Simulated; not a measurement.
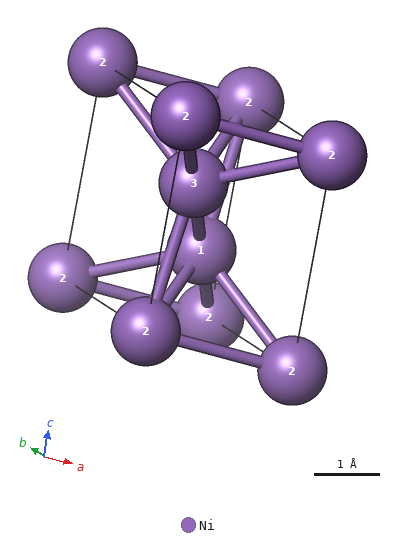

Fig. 1: The starting structure (ball-and-stick view of the reduced cell, seen slightly off an axis; atoms are numbered from 1 in the order of the input). Near neighbours in the crystal (not all of them lie inside the picture): Ni has 12 Ni at 2.42 to 2.52 Å.

**Geometry relaxation, with input and output: Ni (part 1 of 2)**

- system: Ni (R-3m, 3 atoms in the cell)
- method: DFT PBE, scalar-relativistic, plane waves, PAW, spin-polarised

The structure derives from a Materials Project entry. It belongs to a series of runs on one base structure; here: film's bulk on the substrate's plane, third vector and atoms relaxed. Figures and captions count atoms from 1; the log counts them from 0 in places.

**Input file**
```yaml
crystal:
  lattice:
    - [4.197318295, 0.0, 0.0]
    - [-2.0986591475, 3.6349842713, 0.0]
    - [-1.3991060983, 0.0, 2.0965681219]
  atoms:
    - { symbol: Ni, position: [0.3333333333, 0.6666666667, 0.0], spin: 0.75 }
    - { symbol: Ni, position: [0.0, 0.0, 0.0], spin: 0.75 }
    - { symbol: Ni, position: [0.6666666667, 0.3333333333, 0.0], spin: 0.75 }
basis:
  ecutwfc: 420
kpoints:
  mp_grid: { grid: [9, 9, 16] }
hamiltonian:
  xc: pbe
scf:
  occupations: { method: gaussian, width: 0.1 }
output:
  forces: true
  stress: true
  eigenvalues: true
  populations: true
magnetization:
  spin_polarized: true
relax:
  adjacent_minimum: "off"
  f_tol: 0.01
  max_steps: 50
  cell: { fix: [a, b, gamma], stress_tol: 0.1 }
```

Machine: 4 threads of Arm Neoverse V2, 24 GiB of memory available, shared host.

Run as:
```bash
dft run input.yaml --threads 4 --pin off --max-ram 8192MiB --backend cpu --events-out ev --progress --plain --runs-dir out
```

**Log**
```
Engine: dft, aarch64-unknown-linux-gnu
Pseudopotentials: kind: paw
Pseudopotential: Ni, paw, valence charge 18, recommended cutoff 420 eV (normal), Ni.paw
Functional definition: PBE
  parameter kappa = 0.804
  parameter beta = 0.06672455060314922
  exchange = pbe_x(kappa = kappa, mu = beta*pi^2/3)
  correlation = pbe_c(beta = beta)
Crystal: 3 atoms, lattice volume = 31.988 Å³
Basis set: ecut = 420 eV, 615 PW (Γ), exchange–correlation on 60×60×36 points (8 copies of the dense FFT grid, shifted against one another)
Bands: 34, of which v1, the nominal top of the filled ones, is band 27 counted from 1 (26 counted from 0)
Symmetry: 12 space group operations
Space group: R-3m (ITA 166), of the structure as read, at distance tolerance 3.2e-5 Å
Magnetic group: BNS 166.97 (UNI 1327), of the structure as read, at distance tolerance 3.2e-5 Å
k-points: 365 of 1296
Non-local potential: Ni, projectors of the file, l = 0: 3, l = 1: 2, l = 2: 3, l = 3: 1
PAW form: soft (Blöchl's): semilocal exchange-correlation on the pseudo side does not see the compensation charge
PAW one-centre angular grid: Ni, 590 points (default); XC on 64 Gauss nodes
Initial density: superposition of atomic densities (chi_scale 0.1, normalization cell)
Starting moments: Σ|m| = 2.25 μB on 3 of 3 sites
Initial wavefunctions: pseudopotential atomic-orbital guess
Functional: x = pbe(κ = 0.804, μ = 0.2195149727645171), c = pbe(β = 0.06672455060314922)
iter 1 solved again at ethr=3.02e-3 eV; its pass at ethr=3.10e-3 eV (dr2=1.63e0 eV) is discarded
SCF iter   1: F=—  HF=-17516.631681 eV  |F-HF|=—  |Δ(HF+E_count)|=         —  Δρ=7.07e-2 (↑2.24e-2 ↓7.07e-2)  dr2=1.63e0  dr2_m=1.80e-1  M=2.302 μB ∫|m|=2.432 μB  β_m=0.30  ethr=3.02e-3  ⟨swp⟩=1.0  Hψ=109955  notcnv=0
Mixer restart at iter 1: flushing history
preconditioner: auto → Kerker (q_TF=auto, 2.977 Å⁻¹)  [metal: Δε(μ)=0.001 eV  Ē_g=8.885 eV  σ=0.100 eV  W_gap=0.01  n_scr=10 (ndim 8)  ℏωp=36.0 eV  f_vac=0.000  D(μ)=4.74/eV (n_scr^D=72)]
spin=Collinear: Kerker preconditioning applied to the charge; magnetization (m = ρ↑ − ρ↓) channel mixes plain (no charge-response kernel on spin).
SCF iter   2: F=—  HF=-17516.462750 eV  |F-HF|=—  |Δ(HF+E_count)|=   1.69e-1  Δρ=2.42e-2 (↑2.42e-2 ↓1.74e-2)  dr2=4.04e-2  dr2_m=8.39e-2  M=2.245 μB ∫|m|=2.408 μB  β_m=0.31  ethr=3.02e-3  ⟨swp⟩=2.1  Hψ=38064  notcnv=0
SCF iter   3: F=—  HF=-17517.443330 eV  |F-HF|=—  |Δ(HF+E_count)|=         —  Δρ=2.20e-2 (↑2.20e-2 ↓1.02e-2)  dr2=6.84e-2  dr2_m=3.59e-2  M=2.204 μB ∫|m|=2.395 μB  β_m=0.31  ethr=7.48e-5  ⟨swp⟩=2.0  Hψ=45206  notcnv=0  defer=1011
Mixer restart at iter 3: flushing history
SCF iter   4: F=—  HF=-17518.106292 eV  |F-HF|=—  |Δ(HF+E_count)|=   6.63e-1  Δρ=1.58e-2 (↑1.58e-2 ↓9.80e-3)  dr2=7.61e-2  dr2_m=8.84e-3  M=2.136 μB ∫|m|=2.345 μB  β_m=0.66  ethr=7.48e-5  ⟨swp⟩=2.3  Hψ=41597  notcnv=0  defer=1021
SCF iter   5: F=—  HF=-17518.954943 eV  |F-HF|=—  |Δ(HF+E_count)|=   8.49e-1  Δρ=1.35e-2 (↑4.72e-3 ↓1.35e-2)  dr2=6.30e-2  dr2_m=8.96e-3  M=1.977 μB ∫|m|=2.227 μB  β_m=0.83  ethr=7.48e-5  ⟨swp⟩=2.2  Hψ=47519  notcnv=0  defer=1037
SCF iter   6: F=—  HF=-17519.088576 eV  |F-HF|=—  |Δ(HF+E_count)|=   1.34e-1  Δρ=3.53e-3 (↑2.02e-3 ↓3.53e-3)  dr2=7.08e-3  dr2_m=3.49e-4  M=1.910 μB ∫|m|=2.173 μB  β_m=0.83  ethr=7.48e-5  ⟨swp⟩=2.0  Hψ=41729  notcnv=0  defer=1074
SCF iter   7: F=—  HF=-17519.100016 eV  |F-HF|=—  |Δ(HF+E_count)|=   1.14e-2  Δρ=7.06e-4 (↑7.06e-4 ↓4.56e-4)  dr2=3.01e-4  dr2_m=2.47e-5  M=1.888 μB ∫|m|=2.154 μB  β_m=0.91  ethr=1.31e-5  ⟨swp⟩=2.1  Hψ=34960  notcnv=0  defer=1074
SCF iter   8: F=—  HF=-17519.100244 eV  |F-HF|=—  |Δ(HF+E_count)|=   2.27e-4  Δρ=1.16e-3 (↑7.06e-4 ↓1.16e-3)  dr2=5.41e-4  dr2_m=1.77e-5  M=1.888 μB ∫|m|=2.154 μB  β_m=0.91  ethr=5.57e-7  ⟨swp⟩=2.0  Hψ=41687  notcnv=0  defer=1074
SCF iter   9: F=—  HF=-17519.100129 eV  |F-HF|=—  |Δ(HF+E_count)|=   1.14e-4  Δρ=5.04e-4 (↑2.25e-4 ↓5.04e-4)  dr2=1.03e-4  dr2_m=7.72e-6  M=1.888 μB ∫|m|=2.154 μB  β_m=0.80  ethr=5.57e-7  ⟨swp⟩=2.0  Hψ=40853  notcnv=0  defer=1074
SCF iter  10: F=—  HF=-17519.100128 eV  |F-HF|=—  |Δ(HF+E_count)|=   1.33e-6  Δρ=1.42e-4 (↑6.07e-5 ↓1.42e-4)  dr2=8.12e-6  dr2_m=6.72e-7  M=1.888 μB ∫|m|=2.154 μB  β_m=0.90  ethr=1.91e-7  ⟨swp⟩=2.0  Hψ=31147  notcnv=0  defer=1074
SCF iter  11: F=—  HF=-17519.100128 eV  |F-HF|=—  |Δ(HF+E_count)|=   2.47e-8  Δρ=7.71e-6 (↑5.71e-6 ↓7.71e-6)  dr2=3.47e-8  dr2_m=1.88e-9  M=1.888 μB ∫|m|=2.154 μB  β_m=0.95  ethr=1.50e-8  ⟨swp⟩=2.0  Hψ=34355  notcnv=0  defer=1074
SCF iter  12: F=-17519.100128 eV  HF=-17519.100128 eV  |F-HF|=2.95e-8  |Δ(HF+E_count)|=   1.17e-8  Δρ=1.08e-5 (↑4.69e-6 ↓1.08e-5)  dr2=3.82e-8  dr2_m=3.32e-9  M=1.888 μB ∫|m|=2.154 μB  ethr=6.43e-11  ⟨swp⟩=6.7  Hψ=100863  notcnv=0
SCF 1 converged in 12 iterations: F = -17519.100128 eV  dr2 = 3.82e-8
  greatest PAW one-centre occupation: 1.001 electrons in one spin orbital (limit 2), on the Ni atom at site 2 (counted from 0), in its partial waves of l = 1
relax step   1: F+E_penalty+E_count = -17519.10012816 eV  Δ(F+E_penalty+E_count) = +0.000e0 eV  max|allowed force component| = 4.118e-27 eV/Å  Δτ_max = 0.0000 Å  P = +5.313 GPa  Ω = 31.988 Å³  fix = [a, b, gamma]  reactions: a +8.762, b +13.160 GPa; gamma -2.539 GPa/rad  (12 SCF iters, dr2 threshold 1.00e-7 eV, accepted)
Crystal: 3 atoms, lattice volume = 31.754 Å³
Initial density: handed on by an earlier stage of this run
Starting moments: Σ|m| = 2.25 μB on 3 of 3 sites; this step starts from the density that it was given
Initial wavefunctions: those handed on with the density
iter 1 solved again at ethr=2.31e-6 eV; its pass at ethr=3.10e-3 eV (dr2=1.24e-3 eV) is discarded
SCF iter   1: F=—  HF=-17519.107297 eV  |F-HF|=—  |Δ(HF+E_count)|=         —  Δρ=1.38e-3 (↑1.25e-3 ↓1.38e-3)  dr2=1.20e-3  dr2_m=1.25e-5  M=1.887 μB ∫|m|=2.151 μB  β_m=0.65  ethr=2.31e-6  ⟨swp⟩=2.0  Hψ=110902  notcnv=0
preconditioner: auto → none  [metal: Δε(μ)=0.001 eV  Ē_g=9.618 eV  σ=0.100 eV  W_gap=0.01  n_scr=2 (ndim 8)  ℏωp=36.1 eV  f_vac=0.000  D(μ)=5.08/eV (n_scr^D=86)]
SCF iter   2: F=—  HF=-17519.107726 eV  |F-HF|=—  |Δ(HF+E_count)|=   4.30e-4  Δρ=2.14e-3 (↑1.75e-3 ↓2.14e-3)  dr2=2.44e-3  dr2_m=1.49e-5  M=1.883 μB ∫|m|=2.147 μB  β_m=0.21  ethr=2.22e-6  ⟨swp⟩=2.0  Hψ=43605  notcnv=0
SCF iter   3: F=—  HF=-17519.106945 eV  |F-HF|=—  |Δ(HF+E_count)|=   7.81e-4  Δρ=7.14e-4 (↑4.19e-4 ↓7.14e-4)  dr2=1.63e-4  dr2_m=9.68e-6  M=1.884 μB ∫|m|=2.148 μB  β_m=0.64  ethr=2.22e-6  ⟨swp⟩=2.0  Hψ=34839  notcnv=0
SCF iter   4: F=—  HF=-17519.107024 eV  |F-HF|=—  |Δ(HF+E_count)|=   7.97e-5  Δρ=2.90e-4 (↑6.36e-5 ↓2.90e-4)  dr2=1.83e-5  dr2_m=4.75e-6  M=1.882 μB ∫|m|=2.146 μB  β_m=0.68  ethr=3.02e-7  ⟨swp⟩=2.1  Hψ=41220  notcnv=0
SCF iter   5: F=—  HF=-17519.107041 eV  |F-HF|=—  |Δ(HF+E_count)|=   1.66e-5  Δρ=2.08e-4 (↑3.72e-5 ↓2.08e-4)  dr2=9.55e-6  dr2_m=2.81e-6  M=1.881 μB ∫|m|=2.146 μB  β_m=0.82  ethr=3.40e-8  ⟨swp⟩=1.4  Hψ=28046  notcnv=0
SCF iter   6: F=—  HF=-17519.107066 eV  |F-HF|=—  |Δ(HF+E_count)|=   2.50e-5  Δρ=7.13e-5 (↑3.49e-5 ↓7.13e-5)  dr2=1.07e-6  dr2_m=2.02e-7  M=1.878 μB ∫|m|=2.143 μB  β_m=0.90  ethr=1.77e-8  ⟨swp⟩=2.0  Hψ=43572  notcnv=0
SCF iter   7: F=—  HF=-17519.107067 eV  |F-HF|=—  |Δ(HF+E_count)|=   9.40e-7  Δρ=2.99e-5 (↑1.22e-5 ↓2.99e-5)  dr2=2.21e-7  dr2_m=3.16e-8  M=1.879 μB ∫|m|=2.143 μB  β_m=0.94  ethr=1.99e-9  ⟨swp⟩=2.3  Hψ=34257  notcnv=0
SCF iter   8: F=-17519.107067 eV  HF=-17519.107067 eV  |F-HF|=1.53e-8  |Δ(HF+E_count)|=   1.78e-7  Δρ=9.53e-6 (↑3.12e-6 ↓9.53e-6)  dr2=2.20e-8  dr2_m=3.69e-9  M=1.879 μB ∫|m|=2.143 μB  ethr=4.10e-10  ⟨swp⟩=3.0  Hψ=90429  notcnv=0
SCF 2 converged in 8 iterations: F = -17519.107067 eV  dr2 = 2.20e-8
relax step   2: F+E_penalty+E_count = -17519.10706725 eV  Δ(F+E_penalty+E_count) = -6.939e-3 eV  max|allowed force component| = 1.525e-26 eV/Å  Δτ_max = 0.0000 Å  P = +6.749 GPa  Ω = 31.754 Å³  energy of the carried Pulay correction = +8.667e-5 eV  fix = [a, b, gamma]  reactions: a +9.441, b +14.185 GPa; gamma -2.739 GPa/rad  (8 SCF iters, dr2 threshold 3.00e-7 eV, accepted)
Crystal: 3 atoms, lattice volume = 31.450 Å³
Basis set: ecut = 420 eV, 597 PW (Γ), exchange–correlation on 60×60×36 points (8 copies of the dense FFT grid, shifted against one another)
iter 1 solved again at ethr=4.05e-6 eV; its pass at ethr=3.10e-3 eV (dr2=2.19e-3 eV) is discarded
SCF iter   1: F=—  HF=-17519.110561 eV  |F-HF|=—  |Δ(HF+E_count)|=         —  Δρ=1.90e-3 (↑1.60e-3 ↓1.90e-3)  dr2=2.10e-3  dr2_m=2.45e-5  M=1.880 μB ∫|m|=2.140 μB  β_m=0.65  ethr=4.05e-6  ⟨swp⟩=2.0  Hψ=115672  notcnv=0
preconditioner: auto → none  [metal: Δε(μ)=0.003 eV  Ē_g=9.694 eV  σ=0.100 eV  W_gap=0.02  n_scr=2 (ndim 8)  ℏωp=36.3 eV  f_vac=0.000  D(μ)=4.97/eV (n_scr^D=82)]
SCF iter   2: F=—  HF=-17519.111345 eV  |F-HF|=—  |Δ(HF+E_count)|=   7.85e-4  Δρ=2.84e-3 (↑2.38e-3 ↓2.84e-3)  dr2=4.35e-3  dr2_m=2.21e-5  M=1.874 μB ∫|m|=2.135 μB  β_m=0.28  ethr=3.89e-6  ⟨swp⟩=2.0  Hψ=44768  notcnv=0  recentre
SCF iter   3: F=—  HF=-17519.109883 eV  |F-HF|=—  |Δ(HF+E_count)|=   1.46e-3  Δρ=5.36e-4 (↑2.41e-4 ↓5.36e-4)  dr2=4.08e-5  dr2_m=1.31e-5  M=1.877 μB ∫|m|=2.138 μB  β_m=0.55  ethr=3.89e-6  ⟨swp⟩=2.7  Hψ=43838  notcnv=0
SCF iter   4: F=—  HF=-17519.110085 eV  |F-HF|=—  |Δ(HF+E_count)|=   2.01e-4  Δρ=3.75e-4 (↑9.02e-5 ↓3.75e-4)  dr2=3.55e-5  dr2_m=7.55e-6  M=1.873 μB ∫|m|=2.134 μB  β_m=0.65  ethr=7.56e-8  ⟨swp⟩=2.1  Hψ=41759  notcnv=0
SCF iter   5: F=—  HF=-17519.110130 eV  |F-HF|=—  |Δ(HF+E_count)|=   4.56e-5  Δρ=3.21e-4 (↑8.16e-5 ↓3.21e-4)  dr2=2.78e-5  dr2_m=4.96e-6  M=1.872 μB ∫|m|=2.133 μB  β_m=0.60  ethr=6.58e-8  ⟨swp⟩=1.0  Hψ=24824  notcnv=0
SCF iter   6: F=—  HF=-17519.110184 eV  |F-HF|=—  |Δ(HF+E_count)|=   5.35e-5  Δρ=7.66e-5 (↑7.52e-5 ↓7.66e-5)  dr2=2.39e-6  dr2_m=3.59e-7  M=1.869 μB ∫|m|=2.131 μB  β_m=0.78  ethr=5.15e-8  ⟨swp⟩=2.0  Hψ=40597  notcnv=0
SCF iter   7: F=—  HF=-17519.110184 eV  |F-HF|=—  |Δ(HF+E_count)|=   2.44e-7  Δρ=3.86e-5 (↑2.46e-5 ↓3.86e-5)  dr2=4.77e-7  dr2_m=4.82e-8  M=1.869 μB ∫|m|=2.130 μB  β_m=0.88  ethr=4.43e-9  ⟨swp⟩=1.0  Hψ=24833  notcnv=0
SCF iter   8: F=—  HF=-17519.110184 eV  |F-HF|=—  |Δ(HF+E_count)|=   7.53e-8  Δρ=1.68e-5 (↑5.41e-6 ↓1.68e-5)  dr2=6.30e-8  dr2_m=1.21e-8  M=1.869 μB ∫|m|=2.130 μB  β_m=0.94  ethr=8.84e-10  ⟨swp⟩=2.2  Hψ=34282  notcnv=0
SCF iter   9: F=-17519.110184 eV  HF=-17519.110184 eV  |F-HF|=6.98e-10  |Δ(HF+E_count)|=   5.90e-8  Δρ=3.25e-6 (↑7.88e-7 ↓3.25e-6)  dr2=1.00e-9  dr2_m=5.13e-10  M=1.869 μB ∫|m|=2.130 μB  ethr=1.17e-10  ⟨swp⟩=2.5  Hψ=84507  notcnv=0
SCF 3 converged in 9 iterations: F = -17519.110184 eV  dr2 = 1.00e-9
relax step   3: F+E_penalty+E_count = -17519.11018419 eV  Δ(F+E_penalty+E_count) = -3.117e-3 eV  max|allowed force component| = 4.420e-27 eV/Å  Δτ_max = 0.0000 Å  P = +8.752 GPa  Ω = 31.450 Å³  energy of the carried Pulay correction = +2.002e-4 eV  fix = [a, b, gamma]  reactions: a +10.394, b +15.604 GPa; gamma -3.008 GPa/rad  (9 SCF iters, dr2 threshold 3.00e-7 eV, accepted)
Crystal: 3 atoms, lattice volume = 31.471 Å³
iter 1 solved again at ethr=2.21e-8 eV; its pass at ethr=3.10e-3 eV (dr2=1.19e-5 eV) is discarded
SCF iter   1: F=—  HF=-17519.110195 eV  |F-HF|=—  |Δ(HF+E_count)|=         —  Δρ=1.34e-4 (↑1.05e-4 ↓1.34e-4)  dr2=9.94e-6  dr2_m=1.35e-7  M=1.869 μB ∫|m|=2.130 μB  β_m=0.65  ethr=2.21e-8  ⟨swp⟩=2.1  Hψ=103955  notcnv=0
preconditioner: auto → none  [metal: Δε(μ)=0.002 eV  Ē_g=9.701 eV  σ=0.100 eV  W_gap=0.01  n_scr=2 (ndim 8)  ℏωp=36.3 eV  f_vac=0.000  D(μ)=5.00/eV (n_scr^D=82)]
SCF iter   2: F=—  HF=-17519.110199 eV  |F-HF|=—  |Δ(HF+E_count)|=   3.64e-6  Δρ=1.93e-4 (↑1.65e-4 ↓1.93e-4)  dr2=2.05e-5  dr2_m=8.69e-8  M=1.869 μB ∫|m|=2.131 μB  β_m=0.30  ethr=1.84e-8  ⟨swp⟩=2.0  Hψ=43482  notcnv=0
SCF iter   3: F=—  HF=-17519.110192 eV  |F-HF|=—  |Δ(HF+E_count)|=   6.85e-6  Δρ=3.46e-5 (↑1.23e-5 ↓3.46e-5)  dr2=1.30e-7  dr2_m=5.36e-8  M=1.869 μB ∫|m|=2.131 μB  β_m=0.55  ethr=1.84e-8  ⟨swp⟩=2.6  Hψ=42463  notcnv=0
SCF iter   4: F=—  HF=-17519.110193 eV  |F-HF|=—  |Δ(HF+E_count)|=   9.50e-7  Δρ=2.50e-5 (↑6.06e-6 ↓2.50e-5)  dr2=1.60e-7  dr2_m=3.36e-8  M=1.869 μB ∫|m|=2.131 μB  β_m=0.66  ethr=2.40e-10  ⟨swp⟩=2.0  Hψ=43575  notcnv=0
SCF iter   5: F=—  HF=-17519.110193 eV  |F-HF|=—  |Δ(HF+E_count)|=   2.31e-7  Δρ=2.11e-5 (↑5.09e-6 ↓2.11e-5)  dr2=1.16e-7  dr2_m=2.23e-8  M=1.869 μB ∫|m|=2.131 μB  β_m=0.83  ethr=2.40e-10  ⟨swp⟩=1.3  Hψ=25709  notcnv=0
SCF iter   6: F=-17519.110193 eV  HF=-17519.110193 eV  |F-HF|=1.10e-7  |Δ(HF+E_count)|=   2.89e-7  Δρ=2.00e-5 (↑9.55e-6 ↓2.00e-5)  dr2=1.45e-7  dr2_m=9.91e-9  M=1.869 μB ∫|m|=2.131 μB  ethr=2.14e-10  ⟨swp⟩=2.3  Hψ=92486  notcnv=0
SCF 4 converged in 6 iterations: F = -17519.110193 eV  dr2 = 1.45e-7
relax step   4: F+E_penalty+E_count = -17519.11019313 eV  Δ(F+E_penalty+E_count) = -8.947e-6 eV  max|allowed force component| = 1.531e-27 eV/Å  Δτ_max = 0.0000 Å  P = +8.613 GPa  Ω = 31.471 Å³  energy of the carried Pulay correction = +1.925e-4 eV  fix = [a, b, gamma]  reactions: a +10.331, b +15.505 GPa; gamma -2.987 GPa/rad  (6 SCF iters, dr2 threshold 1.67e-7 eV, accepted)
Initial wavefunctions: pseudopotential atomic-orbital guess (no wavefunctions were taken with the density)
iter 1 solved again at ethr=1.22e-9 eV; its pass at ethr=3.10e-3 eV (dr2=6.59e-7 eV) is discarded
```

The PBE cell relaxation behind this (3 atoms in its input) took 62 s on 4 threads of Arm Neoverse V2. The machine was shared, and the program was a development build.
